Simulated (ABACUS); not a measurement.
## Band-structure run, with input and output: InP

- system: InP (F-43m, 2 atoms in the cell)
- method: Kohn-Sham DFT of a periodic cell, PBE, SPMS ONCV 1.0 PBE, no spin polarisation (ABACUS 3.10.1)

The structure derives from an entry of the Crystallography Open Database. It belongs to a series of runs on one base structure; here: bands on the converged density.

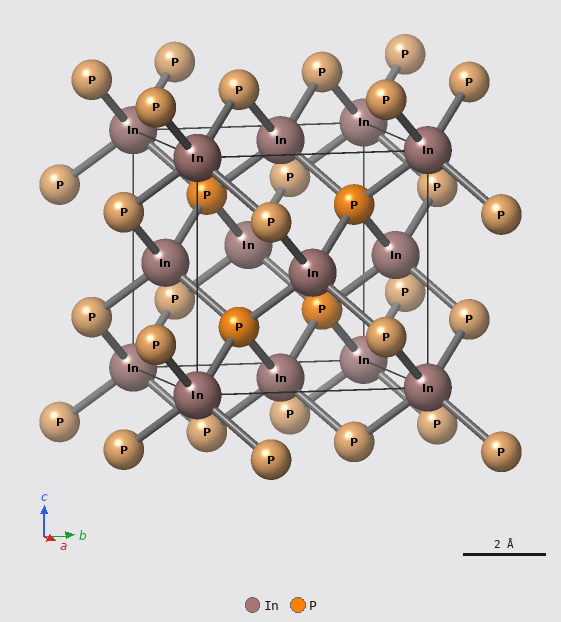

Fig. 1: The input geometry (ball-and-stick view of the cell 4 times as large as that of the calculation, set on its symmetry axes, seen slightly off an axis; neighbours outside the cell are drawn fainter). Near neighbours in the crystal (not all of them lie inside the picture): In has 4 P at 2.54 Å; P has 4 In at 2.54 Å.

Input file:
```
INPUT_PARAMETERS
suffix              InP
calculation         nscf
basis_type          lcao
pseudo_dir          ./
orbital_dir         ./
symmetry            -1
dft_functional      pbe
ecutwfc             100.0
pseudo_rcut         10
nspin               1
nbands              19
ks_solver           genelpa
smearing_method     fd
smearing_sigma      0.00367493
scf_thr             1e-07
scf_nmax            100
mixing_type         broyden
mixing_beta         0.7
init_chg            file
out_band            1
```

File STRU:
```
ATOMIC_SPECIES
In 114.8180 49_In_13_2.5_3.1_pbe_n_v1.0.upf
P 30.9738 15_P_5_1.8_1.9_pbe_n_v1.0.upf

NUMERICAL_ORBITAL
In_confined-atom_8au_2s2p2d.orb
P_confined-atom_7au_2s2p1d.orb

LATTICE_CONSTANT
1.8897261246

LATTICE_VECTORS
0.0000000000 2.9305000000 2.9305000000
2.9305000000 0.0000000000 2.9305000000
2.9305000000 2.9305000000 0.0000000000

ATOMIC_POSITIONS
Direct

In
0.0
1
0.0000000000 0.0000000000 0.0000000000 1 1 1

P
0.0
1
0.2500000000 0.2500000000 0.2500000000 1 1 1
```

File KPT:
```
K_POINTS
12
Line
0.00000000 0.00000000 0.00000000 10 // G
0.50000000 0.00000000 0.50000000 10 // X
0.50000000 0.25000000 0.75000000 10 // W
0.37500000 0.37500000 0.75000000 10 // K
0.00000000 0.00000000 0.00000000 10 // G
0.50000000 0.50000000 0.50000000 10 // L
0.62500000 0.25000000 0.62500000 10 // U
0.50000000 0.25000000 0.75000000 10 // W
0.50000000 0.50000000 0.50000000 10 // L
0.37500000 0.37500000 0.75000000 1 // K
0.62500000 0.25000000 0.62500000 10 // U
0.50000000 0.00000000 0.50000000 1 // X
```

Run on 4 threads of AMD EPYC (Zen 5), 16 GiB of memory available, shared host.

Launched with:
```bash
OMP_NUM_THREADS=1 mpirun -np 4 abacus > log
```

The program's output:
```
ABACUS v3.10.1

               Atomic-orbital Based Ab-initio Computation at UStc

 ------------------------------------------------------------------------------------

 READING GENERAL INFORMATION
                           global_out_dir = OUT.InP/
                           global_in_card = INPUT
                               pseudo_dir = ./
                              orbital_dir = ./
                                    DSIZE = 4
                                    GSIZE = 1

 READING UNITCELL INFORMATION
                                    ntype = 2
                  lattice constant (Bohr) = 1.88973
              lattice constant (Angstrom) = 1

 READING ATOM TYPE 1
                               atom label = In
                      L=0, number of zeta = 2
                      L=1, number of zeta = 2
                      L=2, number of zeta = 2
             number of atom for this type = 1

 READING ATOM TYPE 2
                               atom label = P
                      L=0, number of zeta = 2
                      L=1, number of zeta = 2
                      L=2, number of zeta = 1
             number of atom for this type = 1

                        TOTAL ATOM NUMBER = 2
DIRECT COORDINATES
    atom                   x                   y                   z     mag                  vx                  vy                  vz
taud_In1            0.0000000000        0.0000000000        0.0000000000  0.0000        0.0000000000        0.0000000000        0.0000000000
taud_P1            0.2500000000        0.2500000000        0.2500000000  0.0000        0.0000000000        0.0000000000        0.0000000000

                          Volume (Bohr^3) = 339.666
                             Volume (A^3) = 50.3332

 Lattice vectors: (Cartesian coordinate: in unit of a_0)
                   +0             +2.9305             +2.9305
              +2.9305                  +0             +2.9305
              +2.9305             +2.9305                  +0
 Reciprocal vectors: (Cartesian coordinate: in unit of 2 pi/a_0)
            -0.170619           +0.170619           +0.170619
            +0.170619           -0.170619           +0.170619
            +0.170619           +0.170619           -0.170619
 The esolver type has been set to : ksdft_lcao

                PAO radial cut off (Bohr) = 10

 Read in pseudopotential file is 49_In_13_2.5_3.1_pbe_n_v1.0.upf
                     pseudopotential type = NC
          exchange-correlation functional = PBE
                 nonlocal core correction = 1
                        valence electrons = 13
                                     lmax = 2
                           number of zeta = 3
                     number of projectors = 6
                           L of projector = 0
                           L of projector = 0
                           L of projector = 1
                           L of projector = 1
                           L of projector = 2
                           L of projector = 2
                PAO radial cut off (Bohr) = 10

 Read in pseudopotential file is 15_P_5_1.8_1.9_pbe_n_v1.0.upf
                     pseudopotential type = NC
          exchange-correlation functional = PBE
                 nonlocal core correction = 1
                        valence electrons = 5
                                     lmax = 2
                           number of zeta = 2
                     number of projectors = 6
                           L of projector = 0
                           L of projector = 0
                           L of projector = 1
                           L of projector = 1
                           L of projector = 2
                           L of projector = 2
     initial pseudo atomic orbital number = 13

 SETUP THE ELECTRONS NUMBER
            electron number of element In = 13
      total electron number of element In = 13
             electron number of element P = 5
       total electron number of element P = 5
            AUTOSET number of electrons:  = 18
                           occupied bands = 9
                                   NLOCAL = 31
                                   NBANDS = 19
                                   NBANDS = 19
                                   NLOCAL = 31

%%%%%%%%%%%%%%%%%%%%%%%%%%%%%%%%%%%%%%%%%%%%%%%%%%%%%%%%%%%%%%%%%%%%%%%%%%%%%%%%%%%%%%%%%%%%%%%%%%%%%%%%%%
 Warning: the number of valence electrons in pseudopotential > 3 for In: [Kr] 4d10 5s2 5p1
 Pseudopotentials with additional electrons can yield (more) accurate outcomes, but may be less efficient.
 If you're confident that your chosen pseudopotential is appropriate, you can safely ignore this warning.
%%%%%%%%%%%%%%%%%%%%%%%%%%%%%%%%%%%%%%%%%%%%%%%%%%%%%%%%%%%%%%%%%%%%%%%%%%%%%%%%%%%%%%%%%%%%%%%%%%%%%%%%%%

 SETUP THE PLANE WAVE BASIS
 energy cutoff for charge/potential (unit:Ry) = 400
            fft grid for charge/potential = [ 50, 50, 50 ]
                        fft grid division = [ 5, 5, 5 ]
        big fft grid for charge/potential = [ 10, 10, 10 ]
                                     nbxx = 300
                                     nrxx = 37500

 SETUP PLANE WAVES FOR CHARGE/POTENTIAL
                    number of plane waves = 45767
                         number of sticks = 1675

 PARALLEL PW FOR CHARGE/POTENTIAL
     PROC   COLUMNS(POT)             PW
        1            419          11441
        2            419          11443
        3            419          11443
        4            418          11440
 --------------- sum -------------------
        4           1675          45767
                            number of |g| = 416
                                  max |g| = 36.0976
                                  min |g| = 0

----------- Double Check Mixing Parameters Begin ------------
mixing_type: broyden
mixing_beta: 0.7
mixing_gg0: 1
mixing_gg0_min: 0.1
mixing_ndim: 8
----------- Double Check Mixing Parameters End ------------

 SETUP K-POINTS
                                    nspin = 1
                                   nkstot = 102
K-POINTS DIRECT COORDINATES
 KPOINTS    DIRECT_X    DIRECT_Y    DIRECT_Z  WEIGHT
       1  0.00000000  0.00000000  0.00000000  1.0000
       2  0.05000000  0.00000000  0.05000000  1.0000
       3  0.10000000  0.00000000  0.10000000  1.0000
       4  0.15000000  0.00000000  0.15000000  1.0000
       5  0.20000000  0.00000000  0.20000000  1.0000
       6  0.25000000  0.00000000  0.25000000  1.0000
       7  0.30000000  0.00000000  0.30000000  1.0000
       8  0.35000000  0.00000000  0.35000000  1.0000
       9  0.40000000  0.00000000  0.40000000  1.0000
      10  0.45000000  0.00000000  0.45000000  1.0000
      11  0.50000000  0.00000000  0.50000000  1.0000
      12  0.50000000  0.02500000  0.52500000  1.0000
      13  0.50000000  0.05000000  0.55000000  1.0000
      14  0.50000000  0.07500000  0.57500000  1.0000
      15  0.50000000  0.10000000  0.60000000  1.0000
      16  0.50000000  0.12500000  0.62500000  1.0000
      17  0.50000000  0.15000000  0.65000000  1.0000
      18  0.50000000  0.17500000  0.67500000  1.0000
      19  0.50000000  0.20000000  0.70000000  1.0000
      20  0.50000000  0.22500000  0.72500000  1.0000
      21  0.50000000  0.25000000  0.75000000  1.0000
      22  0.48750000  0.26250000  0.75000000  1.0000
      23  0.47500000  0.27500000  0.75000000  1.0000
      24  0.46250000  0.28750000  0.75000000  1.0000
      25  0.45000000  0.30000000  0.75000000  1.0000
      26  0.43750000  0.31250000  0.75000000  1.0000
      27  0.42500000  0.32500000  0.75000000  1.0000
      28  0.41250000  0.33750000  0.75000000  1.0000
      29  0.40000000  0.35000000  0.75000000  1.0000
      30  0.38750000  0.36250000  0.75000000  1.0000
[... 72 further k points ...]

           k-point number in this process = 102
       minimum distributed K point number = 102

[... K-POINTS CARTESIAN COORDINATES: 102 rows ...]

[... K-POINTS DIRECT COORDINATES: 102 rows ...]

 SETUP PLANE WAVES FOR WAVE FUNCTIONS
     energy cutoff for wavefunc (unit:Ry) = 100
              fft grid for wave functions = [ 50, 50, 50 ]
                    number of plane waves = 6855
                         number of sticks = 475

 PARALLEL PW FOR WAVE FUNCTIONS
     PROC   COLUMNS(POT)             PW
        1            119           1715
        2            118           1712
        3            119           1714
        4            119           1714
 --------------- sum -------------------
        4            475           6855

 SET NONLOCAL PSEUDOPOTENTIAL PROJECTORS
 SET NONLOCAL PSEUDOPOTENTIAL PROJECTORS
 max number of nonlocal projetors among all species is 6

 -------------------------------------------
 NONSELF-CONSISTENT
 -------------------------------------------

 SETUP SEARCHING RADIUS FOR PROGRAM TO SEARCH ADJACENT ATOMS
                  longest orb rcut (Bohr) = 8
   longest nonlocal projector rcut (Bohr) = 3.1
                     search radius (Bohr) = 22.2
              searching radius is (Bohr)) = 22.2
         searching radius unit is (Bohr)) = 1.89
                         PeriodicBoundary = 1
                        Radius(unit:lat0) = 11.7
                                   glayer = [ 5, 5, 5 ]
                             glayer_minus = [ 4, 4, 4 ]

Find the coordinate range of the input atom(unit:lat0).
                                  min_tau = [ -23.4, -23.4, -23.4 ]
                                  max_tau = [ 24.9, 24.9, 24.9 ]
                                BoxNumber = [ 9, 9, 9 ]

 SETUP EXTENDED REAL SPACE GRID FOR GRID INTEGRATION
                          real space grid = [ 50, 50, 50 ]
                 big cell numbers in grid = [ 10, 10, 10 ]
             meshcell numbers in big cell = [ 5, 5, 5 ]
                        extended fft grid = [ 13, 13, 13 ]
                dimension of extened grid = [ 37, 37, 37 ]
                            UnitCellTotal = 125
              Atom number in sub-FFT-grid = 2
    Local orbitals number in sub-FFT-grid = 31
                                ParaV.nnr = 20836
                                 init_chg = file
 try to read charge from file
 Read in the charge density: OUT.InP//InP-CHARGE-DENSITY.restart

 LCAO ALGORITHM --------------- ION=   1  ELEC=   1--------------------------------
[... levels at 102 k points of this process ...]

 Density error is 0.00000000000
----------------------------------------------------------
     Energy           Rydberg                 eV
----------------------------------------------------------
 E_KohnSham     -136.7733071515      -1860.8963115641
 E_KS(sigma->0) -136.7733068899      -1860.8963080049
 E_Harris       -136.7733071515      -1860.8963115641
 E_band         -3.1488811754        -42.8427263110
 E_one_elec     -38.6801427926       -526.2703414332
 E_Hartree      30.6451870325        416.9491599174
 E_xc           -39.0179466706       -530.8663989796
 E_Ewald        -89.7204041976       -1220.7087239503
 E_entropy(-TS) -0.0000005232        -0.0000071183
 E_descf        0.0000000000         0.0000000000
 E_exx          0.0000000000         0.0000000000
 E_Fermi        0.5965285262         8.1161869764
----------------------------------------------------------

 charge density convergence is achieved
 final etot is -1860.8963116 eV
 EFERMI = 8.1161869764 eV

 STATE ENERGY(eV) AND OCCUPATIONS    NSPIN == 1
 1/102 kpoint (Cartesian) = 0.0000 0.0000 0.0000 (1438 pws)
       1       -6.72196      0.0196078
       2       -6.72196      0.0196078
       3       -6.72196      0.0196078
       4       -6.56759      0.0196078
       5       -6.56759      0.0196078
       6       -3.90193      0.0196078
       7        7.60990      0.0196071
       8        7.60990      0.0196071
       9        7.60990      0.0196071
      10        8.54963    3.36891e-06
      11        11.7030    1.37287e-33
      12        11.7030    1.37287e-33
      13        11.7030    1.37287e-33
      14        16.8955    1.08637e-78
      15        17.0183    9.31929e-80
      16        17.0183    9.31929e-80
      17        19.9977        0.00000
      18        19.9977        0.00000
      19        19.9977        0.00000

 2/102 kpoint (Cartesian) = 0.0000 0.017062 0.0000 (1437 pws)
       1       -6.72721      0.0196078
       2       -6.71952      0.0196078
       3       -6.71952      0.0196078
       4       -6.56853      0.0196078
       5       -6.56668      0.0196078
       6       -3.86431      0.0196078
       7        7.16078      0.0196078
       8        7.51258      0.0196077
       9        7.51258      0.0196077
      10        8.99433    4.62341e-10
      11        11.5876    1.37942e-32
      12        11.8405    8.77095e-35
      13        11.8405    8.77095e-35
      14        16.6993    5.50250e-77
      15        17.0497    4.98080e-80
      16        17.0922    2.12683e-80
      17        20.1463        0.00000
      18        20.1463        0.00000
      19        20.3807        0.00000

 3/102 kpoint (Cartesian) = 0.0000 0.034124 0.0000 (1434 pws)
       1       -6.74199      0.0196078
       2       -6.71242      0.0196078
       3       -6.71242      0.0196078
       4       -6.57137      0.0196078
       5       -6.56403      0.0196078
       6       -3.75257      0.0196078
       7        6.44215      0.0196078
       8        7.25721      0.0196078
       9        7.25721      0.0196078
      10        9.68570    4.56868e-16
      11        11.2938    4.91644e-30
      12        12.2167    4.73678e-38
      13        12.2167    4.73678e-38
      14        16.0528    2.26729e-71
      15        17.1434    7.63706e-81
      16        17.6277    4.75103e-85
      17        20.5737        0.00000
      18        20.5737        0.00000
      19        21.2615        0.00000

 4/102 kpoint (Cartesian) = 0.0000 0.051186 0.0000 (1433 pws)
       1       -6.76391      0.0196078
       2       -6.70125      0.0196078
       3       -6.70125      0.0196078
       4       -6.57616      0.0196078
       5       -6.55993      0.0196078
       6       -3.56997      0.0196078
       7        5.70252      0.0196078
       8        6.91585      0.0196078
       9        6.91585      0.0196078
      10        10.3165    1.51588e-21
      11        10.9301    7.09533e-27
      12        12.7594    9.16628e-43
      13        12.7594    9.16628e-43
      14        15.4410    4.67277e-66
      15        17.2988    3.41455e-82
      16        18.3965        0.00000
      17        21.2186        0.00000
      18        21.2186        0.00000
      19        22.3795        0.00000

 5/102 kpoint (Cartesian) = 0.0000 0.068248 0.0000 (1422 pws)
       1       -6.78990      0.0196078
       2       -6.68702      0.0196078
       3       -6.68702      0.0196078
       4       -6.58266      0.0196078
       5       -6.55482      0.0196078
       6       -3.32213      0.0196078
       7        4.97093      0.0196078
       8        6.54857      0.0196078
       9        6.54857      0.0196078
      10        10.4614    8.35615e-23
      11        10.8667    2.52096e-26
      12        13.4064    2.19856e-48
      13        13.4064    2.19856e-48
      14        15.0623    9.09764e-63
      15        17.5138    4.63143e-84
      16        19.3033        0.00000
      17        21.9561        0.00000
      18        21.9561        0.00000
      19        23.5916        0.00000

 6/102 kpoint (Cartesian) = 0.0000 0.085310 0.0000 (1423 pws)
       1       -6.81699      0.0196078
       2       -6.67104      0.0196078
       3       -6.67104      0.0196078
       4       -6.59032      0.0196078
       5       -6.54919      0.0196078
       6       -3.01737      0.0196078
       7        4.25520      0.0196078
       8        6.19464      0.0196078
       9        6.19464      0.0196078
      10        10.1295    6.37974e-20
      11        11.0093    1.45596e-27
      12        14.1153    1.53163e-54
      13        14.1153    1.53163e-54
      14        15.0350    1.57137e-62
      15        17.7841    2.07977e-86
      16        20.2646        0.00000
      17        22.5385        0.00000
      18        22.5385        0.00000
      19        24.6471        0.00000

[... levels at 96 further k points ...]

 --------------------------------------------
 !FINAL_ETOT_IS -1860.896311564084 eV
 --------------------------------------------

 Output bands in file: OUT.InP/BANDS_1.dat
```

Standard output:
```
ABACUS v3.10.1

               Atomic-orbital Based Ab-initio Computation at UStc

%%%%%%%%%%%%%%%%%%%%%%%%%%%%%%%%%%%%%%%%%%%%%%%%%%%%%%%%%%%%%%%%%%%%%%%%%%%%%%%%%%%%%%%%%%%%%%%%%%%%%%%%%
 Warning: the number of valence electrons in pseudopotential > 3 for In: [Kr] 4d10 5s2 5p1
 Pseudopotentials with additional electrons can yield (more) accurate outcomes, but may be less efficient.
 If you're confident that your chosen pseudopotential is appropriate, you can safely ignore this warning.
%%%%%%%%%%%%%%%%%%%%%%%%%%%%%%%%%%%%%%%%%%%%%%%%%%%%%%%%%%%%%%%%%%%%%%%%%%%%%%%%%%%%%%%%%%%%%%%%%%%%%%%%%

 UNIFORM GRID DIM        : 50 * 50 * 50
 UNIFORM GRID DIM(BIG)   : 10 * 10 * 10
 ---------------------------------------------------------
 ---------------------------------------------------------
 SPIN    KPOINTS         PROCESSORS  THREADS     NBASE
 1       102             4           4           31
 ---------------------------------------------------------
 Use Systematically Improvable Atomic bases
 ---------------------------------------------------------
 ELEMENT ORBITALS        NBASE       NATOM       XC
 In      2s2p2d-8au      18          1
 P       2s2p1d-7au      13          1
 ---------------------------------------------------------
 Initial plane wave basis and FFT box
 ---------------------------------------------------------
 -------------------------------------------
 NONSELF-CONSISTENT :
 -------------------------------------------
 START CHARGE      : file
 ITER       ETOT/eV          EDIFF/eV         DRHO     TIME/s
 GE1     -1.86089631e+03   0.00000000e+00   0.0000e+00   0.18
```

Results in brief:

| quantity | value |
| --- | --- |
| outcome | converged |
| space group (tolerance 0.01 Å) | F-43m (216) |
| electrons treated | 18 |
| Fermi energy of the self-consistent step | 8.109 eV |
| gap on the band path | 0.94 eV |
| peak memory | 0.44 GiB |

Remarks:

Points of doubt noted for this run: home made orbitals.
